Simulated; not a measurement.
# Run report: Al₂Ru, phonon calculation

System: Al₂Ru (I4/mmm, 3 atoms in the cell).
Method: DFT PBEsol, scalar-relativistic, plane waves, PAW, no spin polarisation.

The structure derives from a Materials Project entry. It belongs to a series of runs on one base structure; here: response run with phthr0.0001. Figures and captions count atoms from 1; the log counts them from 0 in places.

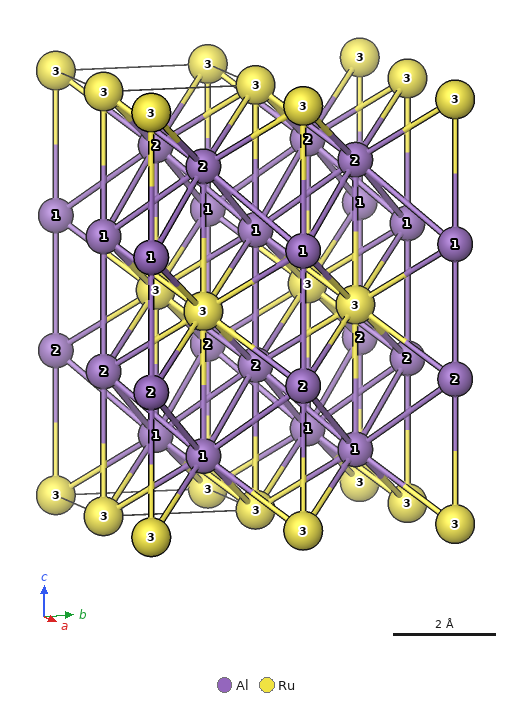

**Figure 1.** The structure (ball-and-stick view of the cell 2 times as large as that of the calculation, set on its symmetry axes, repeated 2 × 2 × 1, seen slightly off an axis; atoms are numbered from 1 in the order of the input).

Input file:
```yaml
crystal:
  lattice:
    - [-1.5623910876, 1.5623910876, 4.2062690268]
    - [1.5623910876, -1.5623910876, 4.2062690268]
    - [1.5623910876, 1.5623910876, -4.2062690268]
  atoms:
    - { symbol: Al, position: [0.6589339485, 0.6589339485, 0.0] }
    - { symbol: Al, position: [0.3410660515, 0.3410660515, 0.0] }
    - { symbol: Ru, position: [0.0, 0.0, 0.0] }
basis:
  ecutwfc: 420
kpoints:
  mp_grid: { grid: [18, 18, 18] }
hamiltonian:
  xc: pbesol
scf:
  occupations: { method: fermi_dirac, width: 0.15 }
  convergence: { dr2_threshold: 0.0001 }
output:
  eigenvalues: true
phonons:
  method: dfpt
```

Run on 1 thread of Arm Neoverse V2, 24 GiB of memory available, shared host.

Launched with:
```bash
dft run input.yaml --threads 1 --pin off --max-ram 3072MiB --backend cpu --events-out ev --progress --plain --runs-dir out
```

Log:
```
zone centre: on kpoints.mp_grid the ground state, and the responses unless they are solved on pairs of k-points, stand on 865 of the mesh's 5832 k-points, reduced under 4 symmetry operations, with k and −k counted as one. Each operation leaves every solved displacement unchanged or reverses it
Engine: dft, aarch64-unknown-linux-gnu
Pseudopotentials: kind: paw
Pseudopotential: Al, paw, valence charge 3, recommended cutoff 420 eV (normal), Al.paw
Pseudopotential: Ru, paw, valence charge 16, recommended cutoff 420 eV (normal), Ru.paw
Functional definition: PBEsol
  exchange = pbesol_x
  correlation = pbesol_c
Crystal: 3 atoms, lattice volume = 41.071 Å³
Basis set: ecut = 420 eV, 795 PW (Γ), exchange–correlation on 64×64×64 points (8 copies of the dense FFT grid, shifted against one another)
Bands: 15, of which v1, the nominal top of the filled ones, is band 11 counted from 1 (10 counted from 0)
Symmetry: 16 space group operations
k-points: 865 of 5832 (irreducible under 4 space group operations, time reversal used)
Non-local potential: Al, projectors of the file, l = 0: 2, l = 1: 2, l = 2: 1
Non-local potential: Ru, projectors of the file, l = 0: 3, l = 1: 2, l = 2: 2, l = 3: 1
PAW form: soft (Blöchl's): semilocal exchange-correlation on the pseudo side does not see the compensation charge
PAW frozen core: Al, regenerated for the run's functional, and the local potential with it (the file was generated under x = pbe(κ = 0.804, μ = 0.2195149727645171), c = pbe(β = 0.06672455060314922))
PAW frozen core: Ru, regenerated for the run's functional, and the local potential with it (the file was generated under x = pbe(κ = 0.804, μ = 0.2195149727645171), c = pbe(β = 0.06672455060314922))
PAW one-centre angular grid: Al, 110 points (default); XC on 64 Gauss nodes
PAW one-centre angular grid: Ru, 590 points (default); XC on 64 Gauss nodes
Initial density: superposition of atomic densities (neutral atoms: chi_scale 0, normalization atom), corrected by the library's trained network
Initial wavefunctions: pseudopotential atomic-orbital guess
Functional: x = pbesol(κ = 0.804, μ = 0.12345679012345678), c = pbesol(β = 0.046)
SCF iter   1: F=—  HF=-6867.592790 eV  |F-HF|=—  |Δ(HF+E_count)|=         —  Δρ=6.92e-3  dr2=2.42e-2  ethr=1.77e-3  ⟨swp⟩=5.1  Hψ=68999  notcnv=0
preconditioner: auto → Kerker (q_TF=auto, 2.459 Å⁻¹)  [metal: Δε(μ)=0.054 eV  Ē_g=7.323 eV  σ=0.150 eV  W_gap=0.09  n_scr=10 (ndim 8)  ℏωp=21.7 eV  f_vac=0.000  D(μ)=0.41/eV (n_scr^D=0)]
SCF iter   2: F=—  HF=-6867.589332 eV  |F-HF|=—  |Δ(HF+E_count)|=   3.46e-3  Δρ=2.96e-3  dr2=4.52e-3  ethr=1.10e-4  ⟨swp⟩=1.0  Hψ=19938  notcnv=0
SCF iter   3: F=—  HF=-6867.588519 eV  |F-HF|=—  |Δ(HF+E_count)|=   8.13e-4  Δρ=6.00e-4  dr2=1.30e-4  ethr=2.06e-5  ⟨swp⟩=2.4  Hψ=19497  notcnv=0
iter 4 did not close the SCF: its close was put off for the readings that it lacked (scf_convergence_deferred on its scf_iter line)
SCF iter   4: F=-6867.588484 eV  HF=-6867.588485 eV  |F-HF|=5.34e-7  |Δ(HF+E_count)|=   3.42e-5  Δρ=8.77e-5  dr2=1.87e-6  ethr=5.92e-7  ⟨swp⟩=2.5  Hψ=21526  notcnv=0
iter 5 did not close the SCF: its close was put off for the readings that it lacked (scf_convergence_deferred on its scf_iter line)
SCF iter   5: F=-6867.588484 eV  HF=-6867.588485 eV  |F-HF|=2.01e-7  |Δ(HF+E_count)|=   8.53e-8  Δρ=2.72e-5  dr2=2.89e-7  ethr=8.48e-9  ⟨swp⟩=2.2  Hψ=21134  notcnv=0
SCF iter   6: F=-6867.588484 eV  HF=-6867.588484 eV  |F-HF|=2.86e-9  |Δ(HF+E_count)|=   5.69e-8  Δρ=4.43e-6  dr2=6.05e-9  ethr=1.31e-9  ⟨swp⟩=5.3  Hψ=78380  notcnv=0
SCF 1 converged in 6 iterations: F = -6867.588484 eV  dr2 = 6.05e-9
  greatest PAW one-centre occupation: 0.999 electrons in one spin orbital (limit 2), on the Ru atom at site 2 (counted from 0), in its partial waves of l = 0
DFPT response loops at Γ: preconditioner auto → Kerker (q_TF=auto, 2.459 Å⁻¹) (partly filled bands, converged f_vac=0.000); β = 1.00, the filter's whole step (`scf.mixing.beta` (0.50) is not read by the response loops under this deck's `scf.mixing.preconditioner`; to damp them name `kerker` or `kerker_dos`, under which they read `scf.mixing.beta`, and type it under 1.00, their step now; both keys bind the ground state too); Broyden in place of MSR1
SCF converged after 6 iterations
Free energy (F): -6867.588484 eV
Harris-Foulkes:  -6867.588484 eV  (|F-HF|=2.86e-9)
Internal energy: -6867.546757 eV  (E = F + TS)
E sigma→0 (E₀):  -6867.567621 eV
Entropy (-TS):   -0.041727 eV (-13.909 meV/atom)
Fermi energy:    13.943723 eV
--- Per-component energies (eV) ---
  E_band       = -145.090079
  E_kinetic    = 566.868597
  E_local      = -2142.816845  (includes V_loc(G=0)·N_el)
  E_nonlocal   = 366.120817
  E_hartree    = 798.148093
  E_xc         = -271.154575
  E_vxc        = -300.724079  (∫ρ·V_xc dr)
  E_paw        = -4309.912149  (= ΣΔE_a)
  E_vpaw       = -230.831396  (= ΣTr[D̂ρ^β])
  E_aug_tail   = -0.000194  (compensation charges beyond the density's cutoff)
  E_ewald      = -1875.092075
  E_core_change = 0.291574  (= ΣΔE_core)
  E_smearing   = -0.041727  (= −TS)
  E_closure    = 0.000000  (closes the sum)
  Σ components = -6867.588484   (vs F -6867.588484, Δ=0.00e0)
--- Band table (eV; the first three rows and the last of 865) ---
  k-point 0: bands = ["-58.4538", "-28.4979", "-28.4979", "-28.4314", "3.1105", "8.6081", "10.2185", "12.0382", "12.0382", "12.1084", "13.0803", "16.4823", "18.6704", "20.0926", "20.0926"]
  k-point 1: bands = ["-58.4533", "-28.5017", "-28.5014", "-28.4306", "3.2120", "8.6964", "10.2629", "11.5141", "11.9010", "12.7083", "12.9473", "16.4601", "18.2877", "19.5634", "19.9155"]
  k-point 2: bands = ["-58.4518", "-28.5125", "-28.5116", "-28.4284", "3.5131", "8.9501", "10.3972", "11.0582", "11.5317", "12.5669", "13.3662", "16.4141", "17.7366", "18.6016", "19.5681"]
  k-point 864: bands = ["-58.4537", "-28.4980", "-28.4980", "-28.4339", "4.9669", "5.5932", "10.0534", "11.4242", "12.4855", "12.4855", "13.1069", "17.1405", "17.1405", "20.3205", "20.5933"]
--- Phonons (Γ-DFPT): 4 representative perturbations + reference, on 865 of 5832 k-points (Σ response iterations 14) ---
  k mesh reduced under 4 symmetry operations, with k and −k counted as one. Each operation leaves every solved displacement unchanged or reverses it
  ASR residual: 5.746e-3 → 0.000e0 eV/Å²; symmetrization residual: 9.134e-8 eV/Å²
  ASR residual per site (eV/Å²): 4.93e-4 4.93e-4 5.75e-3
  Γ frequencies (cm⁻¹): 0.00 0.00 0.00 250.15 261.43 261.43 330.28 330.28 443.46
  non-analytic LO–TO correction: not included (Born effective charges unavailable; polar crystals: no LO–TO splitting at Γ)
```

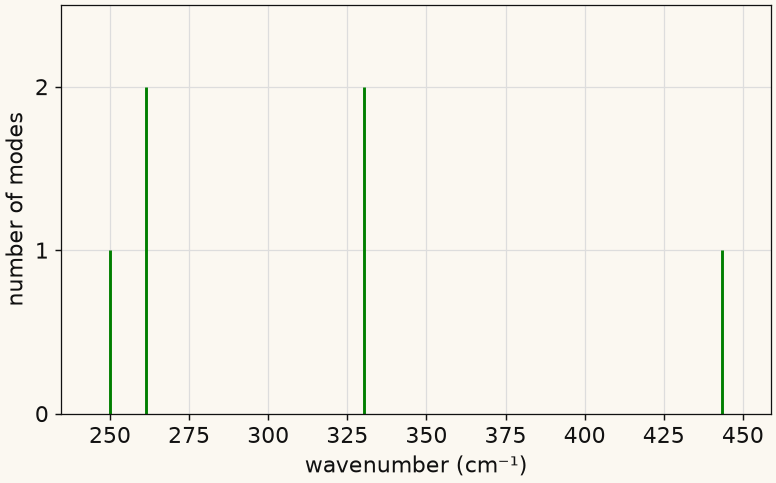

**Figure 2.** Optical phonons at the zone centre (no LO–TO term); neighbouring modes closer than 3 cm⁻¹ are counted in one stick. 6 modes from 250 to 443 cm⁻¹, none imaginary.

Summary:

```tsv
quantity	value
outcome	converged
space group (tolerance 0.01 Å)	I4/mmm (139)
electrons treated	22
free energy	−6867.5885 eV
Fermi energy	13.944 eV
gap on the k-point mesh	none (metallic)
wall time	4.5 min
peak memory	1.8 GiB
```

Remarks:

Results for this metal are sensitive to the k-point mesh.
